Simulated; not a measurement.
```xyz
9
Lattice="6.7370 0.0000 0.0000 -3.3685 5.8345 0.0000 0.0000 0.0000 4.1071" Properties=species:S:1:pos:R:3 pbc="T T T"
Lu    4.0185    0.0000    0.0000
Lu   -2.0093    3.4801    0.0000
Lu    1.3593    2.3543    0.0000
Ga    1.5696    0.0000    2.0535
Ga   -0.7848    1.3593    2.0535
Ga    2.5837    4.4751    2.0535
Ga    0.0000    3.8897    2.0535
Ga    3.3686    1.9448    2.0535
Co    0.0000    0.0000    0.0000
```

Space group P-62m; computed without spin polarisation. The cell comes from a database of computed structures, not from a measurement.

All numbers below come from an electronic-structure code, DFT r2SCAN, scalar-relativistic, plane waves, PAW.

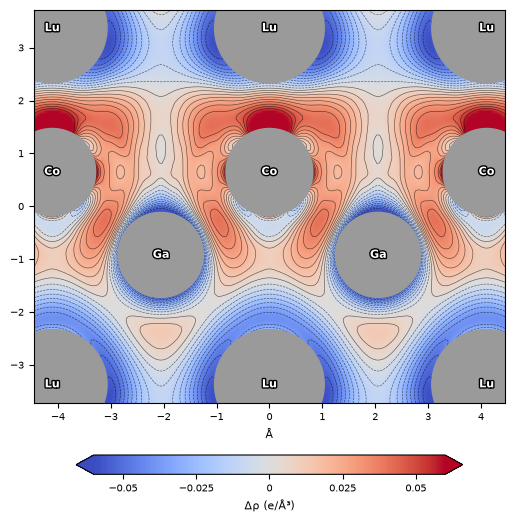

Lu3Ga5Co. Density of the crystal less the sum of free-atom densities: a map on the (11̄0) plane of the conventional cell, with grey discs over the atomic cores. Cores are masked to 1.0 Å (Lu), 0.8 Å (Ga) and 0.8 Å (Co).

In a PAW calculation such maps are meaningful between the atoms, not at the nuclei.

Q: Where does charge go when the atoms form this crystal?

A: Co–Ga (2.58 Å): Δρ is +0.04 e/Å³ at the midpoint. Ga–Ga (2.65 Å): Δρ is +0.05 e/Å³ at the midpoint (this contact isn't in the plane drawn). Co–Lu (2.72 Å): Δρ is +0.03 e/Å³ at the midpoint. Ga–Lu (2.90 Å): Δρ is +0.019 e/Å³ at the midpoint (this contact isn't in the plane drawn). Over the whole cell, outside the masked cores, the largest gain lies at the edge of the masked core of Co, and the largest loss lies at the edge of the masked core of Ga. The rearranged charge, half the integral of |Δρ|, is about 0.23 e an atom. Bader charges: Lu +1.52, Ga −1.28 to −0.38 and Co −0.89 e. Among metals such charges hang on how the charge between the atoms is shared out.

Q: Metal or insulator at this level?

A: It is a metal at this level of theory.

The run behind this (9 atoms in its input) took 3.8 min (wall time) on 2 threads of Arm Neoverse N1, with a peak memory of 1 GiB. Launch command: `dft run input.yaml --threads 2 --pin off --max-ram 4096MiB --backend cpu --events-out ev --progress --plain --runs-dir out`. The host was shared with other jobs. The program was a development build.
